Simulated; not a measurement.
# Geometry relaxation, with input and output: Ni4Si4F (part 1 of 2)

System: Ni4Si4F (slab, 9 atoms in the cell).
Method: DFT PBE, scalar-relativistic, plane waves, PAW, no spin polarisation.

The structure derives from an entry of the Crystallography Open Database. The input holds or restrains some coordinates. Forces given for the steps count only the free coordinates. It belongs to a series of runs on one base structure; here: F put at a top Si site. Figures and captions count atoms from 1; the log counts them from 0 in places.

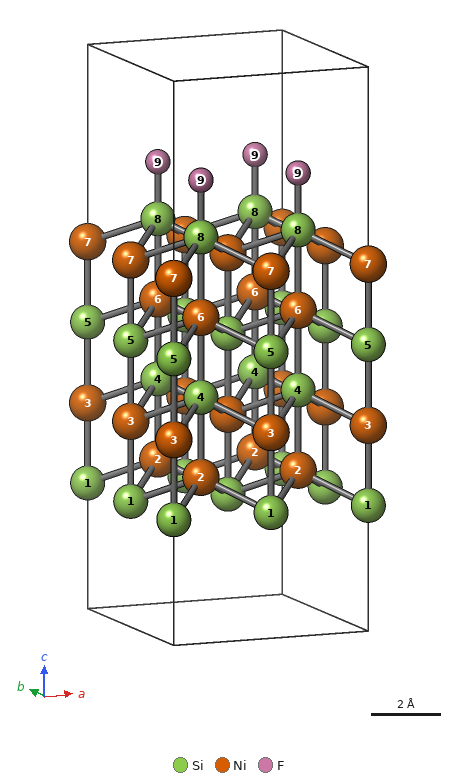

*The input geometry (ball-and-stick view of the 2 × 2 repeat of the cell, with the vacuum cut short, seen slightly off an axis; atoms are numbered from 1 in the order of the input). An atom can appear more than once, as a periodic image.*

Results in brief

| quantity | value |
| --- | --- |
| outcome | converged under the restraints of the input |
| electrons treated | 95 |
| free energy | −26713.1771 eV |
| work function, top face | 6.99 eV |
| work function, bottom face | 4.57 eV |
| Fermi energy | 1.941 eV |
| gap on the k-point mesh | none (metallic) |
| final volume | 268.21 Å³ |
| work function (upper face) | 6.99 eV |
| largest force (length of the vector) at the end, held atoms and coordinates included | 0.348 eV/Å |
| hardware | 2 threads of AMD EPYC 7571, 12 GiB of memory available, shared host |
| wall time | 6 min (CPU time 12 min) |
| peak memory | 0.76 GiB |

Notes

The program warns: the exchange-correlation potential is rough where the density is thin. The run has no spin polarisation, so a magnetic state may lie lower.

Input file
```yaml
crystal:
  lattice:
    - [3.055283566, 0.0, 0.0]
    - [0.0, 3.2583147219, 0.0]
    - [0.0, 0.0, 26.9417525058]
  atoms:
    - { symbol: Si, position: [0.0, 0.0, 0.3154954377] }
    - { symbol: Ni, position: [0.5, 0.5, 0.3479186674] }
    - { symbol: Ni, position: [0.0, 0.0, 0.4030481654] }
    - { symbol: Si, position: [0.5, 0.5, 0.4354713952] }
    - { symbol: Si, position: [0.0, 0.0, 0.4915343028] }
    - { symbol: Ni, position: [0.5, 0.5, 0.5228891947] }
    - { symbol: Ni, position: [0.0, 0.0, 0.579503139] }
    - { symbol: Si, position: [0.5, 0.5, 0.6107167933] }
    - { symbol: F, position: [0.5, 0.5, 0.6730735387] }
basis:
  ecutwfc: 420
kpoints:
  mp_grid: { grid: [9, 9, 1] }
hamiltonian:
  xc: pbe
scf:
  occupations: { method: gaussian, width: 0.1 }
output:
  forces: true
  eigenvalues: true
  write_density: true
  write_potential: true
  elf: true
  volumetric_format: npy
relax:
  adjacent_minimum: "off"
  f_tol: 0.03
  max_steps: 70
  constraints: [{ sites: [0, 1, 2, 3] }]
efield:
  axis: 3
  dipole_correction: true
  ramp_width: 0.04
```

Launch command:
```bash
dft run input.yaml --threads 2 --pin off --max-ram 5120MiB --backend cpu --events-out ev --progress --plain --runs-dir out
```

What the program printed
```
Engine: dft, x86_64-unknown-linux-gnu
Pseudopotentials: kind: paw
Pseudopotential: Si, paw, valence charge 4, recommended cutoff 420 eV (normal), Si.paw
Pseudopotential: Ni, paw, valence charge 18, recommended cutoff 420 eV (normal), Ni.paw
Pseudopotential: F, paw, valence charge 7, recommended cutoff 420 eV (normal), F.paw
Functional definition: PBE
  parameter kappa = 0.804
  parameter beta = 0.06672455060314922
  exchange = pbe_x(kappa = kappa, mu = beta*pi^2/3)
  correlation = pbe_c(beta = beta)
Crystal: 9 atoms, lattice volume = 268.207 Å³
Basis set: ecut = 420 eV, 5247 PW (Γ), exchange–correlation on 48×48×384 points (8 copies of the dense FFT grid, shifted against one another)
Bands: 57, of which v1, the nominal top of the filled ones, is band 48 counted from 1 (47 counted from 0)
Symmetry: 4 space group operations
Space group: Pmm2 (ITA 25), of the structure as read, at distance tolerance 6.4e-5 Å
k-points: 25 of 81
Non-local potential: Si, projectors of the file, l = 0: 2, l = 1: 2, l = 2: 2
Non-local potential: Ni, projectors of the file, l = 0: 3, l = 1: 2, l = 2: 3, l = 3: 1
Non-local potential: F, projectors of the file, l = 0: 2, l = 1: 2, l = 2: 1
PAW form: soft (Blöchl's): semilocal exchange-correlation on the pseudo side does not see the compensation charge
PAW one-centre angular grid: Si, 110 points (default); XC on 64 Gauss nodes
PAW one-centre angular grid: Ni, 590 points (default); XC on 64 Gauss nodes
PAW one-centre angular grid: F, 110 points (default); XC on 64 Gauss nodes
Initial density: superposition of atomic densities (neutral atoms: chi_scale 0, normalization atom), corrected by the library's trained network
Initial wavefunctions: pseudopotential atomic-orbital guess
Functional: x = pbe(κ = 0.804, μ = 0.2195149727645171), c = pbe(β = 0.06672455060314922)
SCF iter   1: F=—  HF=-26713.057808 eV  |F-HF|=—  |Δ(HF+E_count)|=         —  Δρ=6.14e-3  dr2=8.01e-1  ethr=1.77e-3  p=-0.154 e·Å  D=-1.04e-1 V/Å  ΔV_dip=2.81 eV  dr2_dipole=2.53e-1  V_vac-E_F(+/−)=7.40/4.59 eV  ⟨swp⟩=12.2  Hψ=7891  notcnv=0  defer=10
efield: sawtooth ramp at fractional position 0.9743 (placed from the atoms, in the widest stretch of the axis that holds none; the zero of the levels goes with the place), width 0.0400; the density the first Hamiltonian is built on has a dipole p = -0.154 e·Å; the dipole correction subtracts the counter field D = -1.04e-1 V/Å, which shifts the + side's vacuum level by +2.81 eV against the − side's; the planar-averaged density in the ramp window peaks in size at 1.9e-5 e/Å³
preconditioner: auto → LDOS  [metal: Δε(μ)=0.050 eV  Ē_g=7.258 eV  σ=0.100 eV  W_gap=0.27  n_scr=58 (ndim 8)  ℏωp=18.0 eV  f_vac=0.557  D(μ)=4.33/eV (n_scr^D=14)  β→1.0]
SCF iter   2: F=—  HF=-26713.042872 eV  |F-HF|=—  |Δ(HF+E_count)|=   1.49e-2  Δρ=3.77e-3  dr2=3.42e-2  ethr=8.43e-4  p=-0.179 e·Å  D=-1.21e-1 V/Å  ΔV_dip=3.26 eV  dr2_dipole=3.29e-3  V_vac-E_F(+/−)=7.86/4.60 eV  ⟨swp⟩=2.1  Hψ=1809  notcnv=0  defer=65
SCF iter   3: F=—  HF=-26713.047725 eV  |F-HF|=—  |Δ(HF+E_count)|=   4.85e-3  Δρ=5.82e-3  dr2=6.01e-2  ethr=3.60e-5  p=-0.172 e·Å  D=-1.16e-1 V/Å  ΔV_dip=3.12 eV  dr2_dipole=5.45e-4  V_vac-E_F(+/−)=7.71/4.59 eV  ⟨swp⟩=2.9  Hψ=3065  notcnv=0  defer=65
SCF iter   4: F=—  HF=-26713.042217 eV  |F-HF|=—  |Δ(HF+E_count)|=   5.51e-3  Δρ=2.44e-3  dr2=1.12e-2  ethr=3.60e-5  p=-0.174 e·Å  D=-1.17e-1 V/Å  ΔV_dip=3.17 eV  dr2_dipole=3.24e-4  V_vac-E_F(+/−)=7.75/4.58 eV  ⟨swp⟩=2.1  Hψ=2642  notcnv=0  defer=65
SCF iter   5: F=—  HF=-26713.040985 eV  |F-HF|=—  |Δ(HF+E_count)|=   1.23e-3  Δρ=4.44e-4  dr2=4.55e-4  ethr=1.17e-5  p=-0.175 e·Å  D=-1.18e-1 V/Å  ΔV_dip=3.19 eV  dr2_dipole=4.03e-5  V_vac-E_F(+/−)=7.77/4.58 eV  ⟨swp⟩=2.4  Hψ=2177  notcnv=0  defer=60
SCF iter   6: F=—  HF=-26713.040959 eV  |F-HF|=—  |Δ(HF+E_count)|=   2.59e-5  Δρ=1.70e-4  dr2=8.37e-5  ethr=4.79e-7  p=-0.175 e·Å  D=-1.18e-1 V/Å  ΔV_dip=3.19 eV  dr2_dipole=8.38e-6  V_vac-E_F(+/−)=7.76/4.58 eV  ⟨swp⟩=2.7  Hψ=2445  notcnv=0  defer=56
SCF iter   7: F=—  HF=-26713.040966 eV  |F-HF|=—  |Δ(HF+E_count)|=   6.73e-6  Δρ=1.03e-4  dr2=2.27e-5  ethr=2.37e-8  p=-0.175 e·Å  D=-1.18e-1 V/Å  ΔV_dip=3.19 eV  dr2_dipole=5.56e-7  V_vac-E_F(+/−)=7.76/4.58 eV  ⟨swp⟩=23.8  Hψ=17978  notcnv=0
SCF iter   8: F=-26713.040973 eV  HF=-26713.040968 eV  |F-HF|=4.52e-6  |Δ(HF+E_count)|=   2.07e-6  Δρ=2.48e-5  dr2=1.64e-6  ethr=2.37e-8  p=-0.175 e·Å  D=-1.18e-1 V/Å  ΔV_dip=3.19 eV  dr2_dipole=1.25e-7  V_vac-E_F(+/−)=7.76/4.57 eV  ⟨swp⟩=16.1  Hψ=15864  notcnv=0
SCF 1 converged in 8 iterations: F = -26713.040973 eV  dr2 = 1.64e-6
  greatest PAW one-centre occupation: 1.001 electrons in one spin orbital (limit 2), on the Ni atom at site 1 (counted from 0), in its partial waves of l = 1
relax step   1: F+E_penalty+E_count = -26713.04097268 eV  Δ(F+E_penalty+E_count) = +0.000e0 eV  max|allowed force component| = 2.893e0 eV/Å  Δτ_max = 0.0000 Å  (8 SCF iters, dr2 threshold 2.25e-5 eV, accepted)
Initial density: handed on by an earlier stage of this run
Initial wavefunctions: those handed on with the density
iter 1 solved again at ethr=9.11e-5 eV; its pass at ethr=3.10e-3 eV (dr2=8.66e-2 eV) is discarded
SCF iter   1: F=—  HF=-26713.136469 eV  |F-HF|=—  |Δ(HF+E_count)|=         —  Δρ=2.24e-3  dr2=8.09e-2  ethr=9.11e-5  p=-0.175 e·Å  D=-1.18e-1 V/Å  ΔV_dip=3.19 eV  dr2_dipole=3.41e-2  V_vac-E_F(+/−)=7.75/4.56 eV  ⟨swp⟩=2.0  Hψ=4411  notcnv=0  defer=66
efield: sawtooth ramp at fractional position 0.9743 (handed on by an earlier solve), width 0.0400; the density the first Hamiltonian is built on has a dipole p = -0.175 e·Å; the dipole correction subtracts the counter field D = -1.18e-1 V/Å, which shifts the + side's vacuum level by +3.19 eV against the − side's; the planar-averaged density in the ramp window peaks in size at 1.6e-5 e/Å³
preconditioner: auto → LDOS  [metal: Δε(μ)=0.022 eV  Ē_g=7.280 eV  σ=0.100 eV  W_gap=0.12  n_scr=58 (ndim 8)  ℏωp=18.0 eV  f_vac=0.556  D(μ)=3.87/eV (n_scr^D=12)  β→1.0]
SCF iter   2: F=—  HF=-26713.132091 eV  |F-HF|=—  |Δ(HF+E_count)|=   4.38e-3  Δρ=2.18e-3  dr2=1.45e-2  ethr=8.52e-5  p=-0.155 e·Å  D=-1.05e-1 V/Å  ΔV_dip=2.83 eV  dr2_dipole=5.36e-6  V_vac-E_F(+/−)=7.40/4.57 eV  ⟨swp⟩=2.0  Hψ=2173  notcnv=0  defer=66
SCF iter   3: F=—  HF=-26713.131424 eV  |F-HF|=—  |Δ(HF+E_count)|=   6.67e-4  Δρ=2.34e-3  dr2=1.01e-2  ethr=1.52e-5  p=-0.160 e·Å  D=-1.08e-1 V/Å  ΔV_dip=2.91 eV  dr2_dipole=1.05e-4  V_vac-E_F(+/−)=7.48/4.57 eV  ⟨swp⟩=2.0  Hψ=2500  notcnv=0  defer=66
SCF iter   4: F=—  HF=-26713.130442 eV  |F-HF|=—  |Δ(HF+E_count)|=   9.82e-4  Δρ=3.59e-4  dr2=4.29e-4  ethr=1.07e-5  p=-0.159 e·Å  D=-1.07e-1 V/Å  ΔV_dip=2.89 eV  dr2_dipole=4.75e-5  V_vac-E_F(+/−)=7.46/4.57 eV  ⟨swp⟩=2.2  Hψ=1898  notcnv=0  defer=66
SCF iter   5: F=—  HF=-26713.130376 eV  |F-HF|=—  |Δ(HF+E_count)|=   6.64e-5  Δρ=1.28e-4  dr2=5.86e-5  ethr=1.05e-7  p=-0.158 e·Å  D=-1.07e-1 V/Å  ΔV_dip=2.88 eV  dr2_dipole=1.10e-5  V_vac-E_F(+/−)=7.45/4.57 eV  ⟨swp⟩=23.3  Hψ=19284  notcnv=0
SCF iter   6: F=-26713.130375 eV  HF=-26713.130383 eV  |F-HF|=7.34e-6  |Δ(HF+E_count)|=   7.02e-6  Δρ=7.31e-5  dr2=1.54e-5  ethr=6.17e-8  p=-0.158 e·Å  D=-1.07e-1 V/Å  ΔV_dip=2.88 eV  dr2_dipole=2.11e-6  V_vac-E_F(+/−)=7.45/4.57 eV  ⟨swp⟩=17.6  Hψ=16624  notcnv=0
SCF 2 converged in 6 iterations: F = -26713.130375 eV  dr2 = 1.54e-5
relax step   2: F+E_penalty+E_count = -26713.13037547 eV  Δ(F+E_penalty+E_count) = -8.940e-2 eV  max|allowed force component| = 1.749e0 eV/Å  Δτ_max = 0.0429 Å  (6 SCF iters, dr2 threshold 1.00e-4 eV, accepted)
SCF iter   1: F=—  HF=-26713.191053 eV  |F-HF|=—  |Δ(HF+E_count)|=         —  Δρ=3.14e-3  dr2=1.42e-1  ethr=9.13e-4  p=-0.158 e·Å  D=-1.07e-1 V/Å  ΔV_dip=2.88 eV  dr2_dipole=6.06e-2  V_vac-E_F(+/−)=7.43/4.56 eV  ⟨swp⟩=3.4  Hψ=2937  notcnv=0  defer=66
efield: sawtooth ramp at fractional position 0.9743 (handed on by an earlier solve), width 0.0400; the density the first Hamiltonian is built on has a dipole p = -0.158 e·Å; the dipole correction subtracts the counter field D = -1.07e-1 V/Å, which shifts the + side's vacuum level by +2.88 eV against the − side's; the planar-averaged density in the ramp window peaks in size at 1.5e-5 e/Å³
preconditioner: auto → LDOS  [metal: Δε(μ)=0.017 eV  Ē_g=7.360 eV  σ=0.100 eV  W_gap=0.10  n_scr=58 (ndim 8)  ℏωp=18.0 eV  f_vac=0.557  D(μ)=3.56/eV (n_scr^D=12)  β→1.0]
SCF iter   2: F=—  HF=-26713.181739 eV  |F-HF|=—  |Δ(HF+E_count)|=   9.31e-3  Δρ=4.18e-3  dr2=4.60e-2  ethr=1.49e-4  p=-0.116 e·Å  D=-7.80e-2 V/Å  ΔV_dip=2.10 eV  dr2_dipole=1.96e-3  V_vac-E_F(+/−)=6.67/4.57 eV  ⟨swp⟩=2.1  Hψ=2601  notcnv=0  defer=67
SCF iter   3: F=—  HF=-26713.177284 eV  |F-HF|=—  |Δ(HF+E_count)|=   4.45e-3  Δρ=4.05e-3  dr2=3.07e-2  ethr=4.84e-5  p=-0.130 e·Å  D=-8.77e-2 V/Å  ΔV_dip=2.36 eV  dr2_dipole=7.91e-4  V_vac-E_F(+/−)=6.93/4.57 eV  ⟨swp⟩=2.0  Hψ=2313  notcnv=0  defer=67
SCF iter   4: F=—  HF=-26713.174605 eV  |F-HF|=—  |Δ(HF+E_count)|=   2.68e-3  Δρ=2.96e-4  dr2=5.52e-4  ethr=3.23e-5  p=-0.129 e·Å  D=-8.68e-2 V/Å  ΔV_dip=2.34 eV  dr2_dipole=2.39e-4  V_vac-E_F(+/−)=6.91/4.57 eV  ⟨swp⟩=2.1  Hψ=1756  notcnv=0  defer=67
SCF iter   5: F=—  HF=-26713.174490 eV  |F-HF|=—  |Δ(HF+E_count)|=   1.15e-4  Δρ=1.56e-4  dr2=8.72e-5  ethr=5.81e-7  p=-0.127 e·Å  D=-8.60e-2 V/Å  ΔV_dip=2.32 eV  dr2_dipole=2.74e-5  V_vac-E_F(+/−)=6.89/4.57 eV  ⟨swp⟩=2.6  Hψ=2296  notcnv=0  defer=67
SCF iter   6: F=-26713.174511 eV  HF=-26713.174516 eV  |F-HF|=5.36e-6  |Δ(HF+E_count)|=   2.63e-5  Δρ=4.24e-5  dr2=8.96e-6  ethr=9.18e-8  p=-0.127 e·Å  D=-8.59e-2 V/Å  ΔV_dip=2.31 eV  dr2_dipole=1.95e-6  V_vac-E_F(+/−)=6.88/4.57 eV  ⟨swp⟩=24.0  Hψ=18017  notcnv=0
SCF 3 converged in 6 iterations: F = -26713.174511 eV  dr2 = 8.96e-6
relax step   3: F+E_penalty+E_count = -26713.17451097 eV  Δ(F+E_penalty+E_count) = -4.414e-2 eV  max|allowed force component| = 3.687e-1 eV/Å  Δτ_max = 0.0303 Å  (6 SCF iters, dr2 threshold 1.00e-4 eV, accepted)
SCF iter   1: F=—  HF=-26713.178331 eV  |F-HF|=—  |Δ(HF+E_count)|=         —  Δρ=1.96e-3  dr2=7.20e-3  ethr=7.64e-4  p=-0.127 e·Å  D=-8.59e-2 V/Å  ΔV_dip=2.31 eV  dr2_dipole=3.45e-5  V_vac-E_F(+/−)=6.88/4.57 eV  ⟨swp⟩=2.3  Hψ=2474  notcnv=0  defer=67
efield: sawtooth ramp at fractional position 0.9743 (handed on by an earlier solve), width 0.0400; the density the first Hamiltonian is built on has a dipole p = -0.127 e·Å; the dipole correction subtracts the counter field D = -8.59e-2 V/Å, which shifts the + side's vacuum level by +2.31 eV against the − side's; the planar-averaged density in the ramp window peaks in size at 1.5e-5 e/Å³
preconditioner: auto → LDOS  [metal: Δε(μ)=0.007 eV  Ē_g=7.372 eV  σ=0.100 eV  W_gap=0.04  n_scr=58 (ndim 8)  ℏωp=18.0 eV  f_vac=0.556  D(μ)=3.54/eV (n_scr^D=12)  β→1.0]
SCF iter   2: F=—  HF=-26713.178263 eV  |F-HF|=—  |Δ(HF+E_count)|=   6.85e-5  Δρ=1.10e-3  dr2=4.90e-3  ethr=7.58e-6  p=-0.137 e·Å  D=-9.23e-2 V/Å  ΔV_dip=2.49 eV  dr2_dipole=1.02e-4  V_vac-E_F(+/−)=7.06/4.58 eV  ⟨swp⟩=3.0  Hψ=3170  notcnv=0  defer=64
SCF iter   3: F=—  HF=-26713.177399 eV  |F-HF|=—  |Δ(HF+E_count)|=   8.64e-4  Δρ=1.08e-3  dr2=2.06e-3  ethr=5.16e-6  p=-0.133 e·Å  D=-8.94e-2 V/Å  ΔV_dip=2.41 eV  dr2_dipole=4.06e-5  V_vac-E_F(+/−)=6.98/4.58 eV  ⟨swp⟩=2.0  Hψ=2143  notcnv=0  defer=64
SCF iter   4: F=—  HF=-26713.177148 eV  |F-HF|=—  |Δ(HF+E_count)|=   2.51e-4  Δρ=2.27e-4  dr2=1.17e-4  ethr=2.17e-6  p=-0.132 e·Å  D=-8.94e-2 V/Å  ΔV_dip=2.41 eV  dr2_dipole=1.72e-5  V_vac-E_F(+/−)=6.98/4.57 eV  ⟨swp⟩=2.0  Hψ=1984  notcnv=0  defer=64
SCF iter   5: F=—  HF=-26713.177143 eV  |F-HF|=—  |Δ(HF+E_count)|=   5.21e-6  Δρ=5.40e-5  dr2=1.44e-5  ethr=1.23e-7  p=-0.133 e·Å  D=-8.94e-2 V/Å  ΔV_dip=2.41 eV  dr2_dipole=4.18e-6  V_vac-E_F(+/−)=6.98/4.57 eV  ⟨swp⟩=2.7  Hψ=2162  notcnv=0  defer=64
SCF iter   6: F=-26713.177143 eV  HF=-26713.177145 eV  |F-HF|=1.88e-6  |Δ(HF+E_count)|=   1.66e-6  Δρ=3.28e-5  dr2=2.87e-6  ethr=8.95e-9  p=-0.133 e·Å  D=-8.95e-2 V/Å  ΔV_dip=2.41 eV  dr2_dipole=4.86e-7  V_vac-E_F(+/−)=6.99/4.57 eV  ⟨swp⟩=22.0  Hψ=16510  notcnv=0
SCF 4 converged in 6 iterations: F = -26713.177143 eV  dr2 = 2.87e-6
relax step   4: F+E_penalty+E_count = -26713.17714271 eV  Δ(F+E_penalty+E_count) = -2.632e-3 eV  max|allowed force component| = 2.663e-2 eV/Å  Δτ_max = 0.0282 Å  (6 SCF iters, dr2 threshold 8.50e-6 eV, accepted)
iter 1 solved again at ethr=3.16e-9 eV; its pass at ethr=3.10e-3 eV (dr2=3.00e-6 eV) is discarded
SCF iter   1: F=—  HF=-26713.176933 eV  |F-HF|=—  |Δ(HF+E_count)|=         —  Δρ=3.34e-5  dr2=3.00e-6  ethr=3.16e-9  p=-0.133 e·Å  D=-8.95e-2 V/Å  ΔV_dip=2.41 eV  dr2_dipole=4.93e-7  V_vac-E_F(+/−)=6.99/4.57 eV  ⟨swp⟩=1.0  Hψ=3500  notcnv=0
efield: sawtooth ramp at fractional position 0.9743 (handed on by an earlier solve), width 0.0400; the density the first Hamiltonian is built on has a dipole p = -0.133 e·Å; the dipole correction subtracts the counter field D = -8.95e-2 V/Å, which shifts the + side's vacuum level by +2.41 eV against the − side's; the planar-averaged density in the ramp window peaks in size at 1.5e-5 e/Å³
preconditioner: auto → LDOS  [metal: Δε(μ)=0.008 eV  Ē_g=7.369 eV  σ=0.100 eV  W_gap=0.05  n_scr=58 (ndim 8)  ℏωp=18.0 eV  f_vac=0.556  D(μ)=3.57/eV (n_scr^D=12)  β→1.0]
SCF iter   2: F=—  HF=-26713.177146 eV  |F-HF|=—  |Δ(HF+E_count)|=   2.13e-4  Δρ=8.68e-5  dr2=1.39e-5  ethr=3.16e-9  p=-0.133 e·Å  D=-8.95e-2 V/Å  ΔV_dip=2.41 eV  dr2_dipole=4.00e-9  V_vac-E_F(+/−)=6.99/4.57 eV  ⟨swp⟩=2.0  Hψ=2519  notcnv=0
SCF iter   3: F=—  HF=-26713.177146 eV  |F-HF|=—  |Δ(HF+E_count)|=   7.39e-7  Δρ=1.07e-5  dr2=2.19e-7  ethr=3.16e-9  p=-0.133 e·Å  D=-8.95e-2 V/Å  ΔV_dip=2.41 eV  dr2_dipole=4.16e-9  V_vac-E_F(+/−)=6.99/4.57 eV  ⟨swp⟩=2.0  Hψ=2517  notcnv=0
SCF iter   4: F=-26713.177146 eV  HF=-26713.177146 eV  |F-HF|=4.01e-9  |Δ(HF+E_count)|=   4.15e-8  Δρ=5.54e-6  dr2=5.55e-8  ethr=1.05e-10  p=-0.133 e·Å  D=-8.95e-2 V/Å  ΔV_dip=2.41 eV  dr2_dipole=2.70e-9  V_vac-E_F(+/−)=6.99/4.57 eV  ⟨swp⟩=15.6  Hψ=12925  notcnv=0
SCF 5 converged in 4 iterations: F = -26713.177146 eV  dr2 = 5.55e-8
relax step   5: F+E_penalty+E_count = -26713.17714579 eV  Δ(F+E_penalty+E_count) = -3.084e-6 eV  max|allowed force component| = 2.693e-2 eV/Å  Δτ_max = 0.0000 Å  (4 SCF iters, accepted)
```

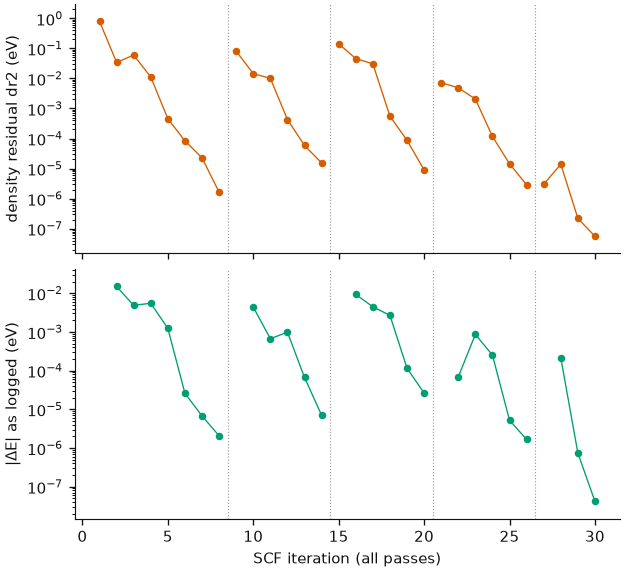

*Convergence of the self-consistent field: density residual dr2 and size of the energy change against the SCF iteration. The dotted lines part the SCF passes of the relaxation: geometry steps, rejected trials and re-solves on a re-selected basis.*

The 5 passes take 4 to 8 iterations each, 30 in all.
